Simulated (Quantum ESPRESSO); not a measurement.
# The N K absorption edge of TaN: what the core hole does

TaN, hexagonal, space group P6/mmm (No. 191); a = 5.191 Å and c = 2.908 Å. Nearest to the absorbing atom are four Ta at 2.09 Å. The N K edge was computed with PBE in Quantum ESPRESSO's XSpectra, from dipole transitions into the empty bands. The lines are broadened by a Lorentzian of 0.4 eV half width that widens to 1.75 eV at 25 eV.

Both curves are for the same site and scaled to the same mean over the first 20 eV, so a change of the whole doesn't show. Each counts energy from its own Fermi level.

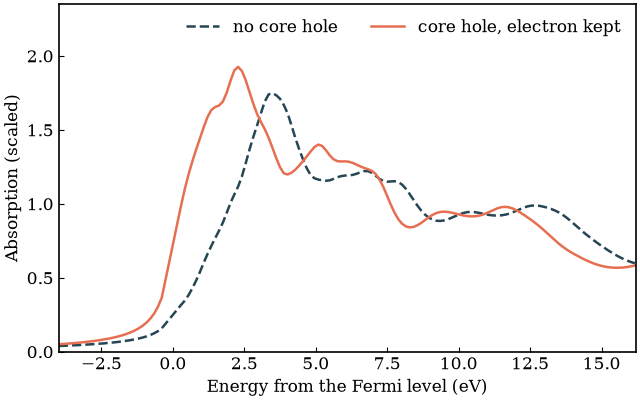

With the hole, the first 6 eV of the scaled curve hold 29 % more weight than without it. Point by point the curves differ by up to 48 % of the greatest height. A core hole attracts the excited electron and pulls the empty states of its atom down. A strong maximum moves from 3.5 to 2.3 eV. With holes 6.0 Å apart the shape may not be converged with the size of the cell.

Run times and hardware (PBE, TaN, cutoff 46 Ry), all on 4 MPI ranks of Intel Xeon Platinum 8175M at 2.50GHz (Skylake/Cascade Lake), shared host:

| program | run | atoms | k-mesh | core hole | wall time |
| --- | --- | --- | --- | --- | --- |
| Quantum ESPRESSO's pw.x | SCF | 6 | 6×6×9 | – | 38 s |
| Quantum ESPRESSO's xspectra.x | absorption spectrum | 6 | 7×7×10 | – | 4.7 min |
| Quantum ESPRESSO's pw.x | SCF | 18 | 5×5×5 | XCH | 5.9 min |
| Quantum ESPRESSO's xspectra.x | absorption spectrum | 18 | 5×5×5 | XCH | 14 min |

Each time is that of one step. Some steps read the files of earlier runs, which need not all be listed here.

[This study's Quantum ESPRESSO runs used version 7.5.]
